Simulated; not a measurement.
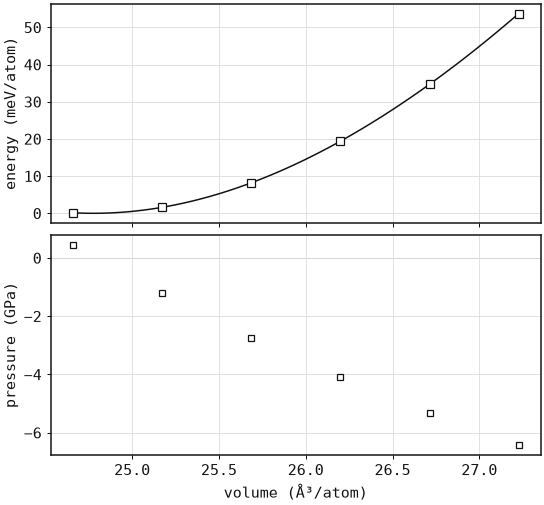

Figure. Energy and pressure against volume for CmAs, space group Fm-3m (No. 225).

A third-order Birch–Murnaghan fit gives V0 = 24.78 Å³/atom, B0 = 84 GPa and B′ = 4.3. The energy rises from 0.15 meV/atom at volume 24.66 Å³/atom to 53.72 meV/atom at 27.23 Å³/atom. The pressure falls from 0.44 GPa at volume 24.66 Å³/atom to −6.42 GPa at 27.23 Å³/atom, and changes sign near 24.79 Å³/atom.

How it was computed, with an electronic-structure code: plane-wave DFT, collinear spins; energies at scaled volumes of the given cell, shape and fractions fixed, counted from the fit's minimum, third-order Birch-Murnaghan fit. Level: LDA, collinear spin, no spin-orbit coupling. Hubbard U: Cm f 7 eV.

k mesh 8×8×8; occupations tetrahedron; smearing width 0.05 eV; potentials built-in PAW; wave cutoff 420 eV; density cutoff 1680 eV.

Cell as given: a = 4.173 Å, b = 4.173 Å, c = 4.173 Å, α = 60.00°, β = 60.00°, γ = 60.00°; 2 atoms.

Limits of the calculation: a known weakness of the program can leave such a cell on a higher state; spin-orbit coupling left out, heavy elements; state may lie high.

Timing: the LDA+U equation of state behind this (2 atoms in its input) took 34 s of wall time on 2 threads of Arm Neoverse V1. The host was shared, so the time is rough. The program was a development build.
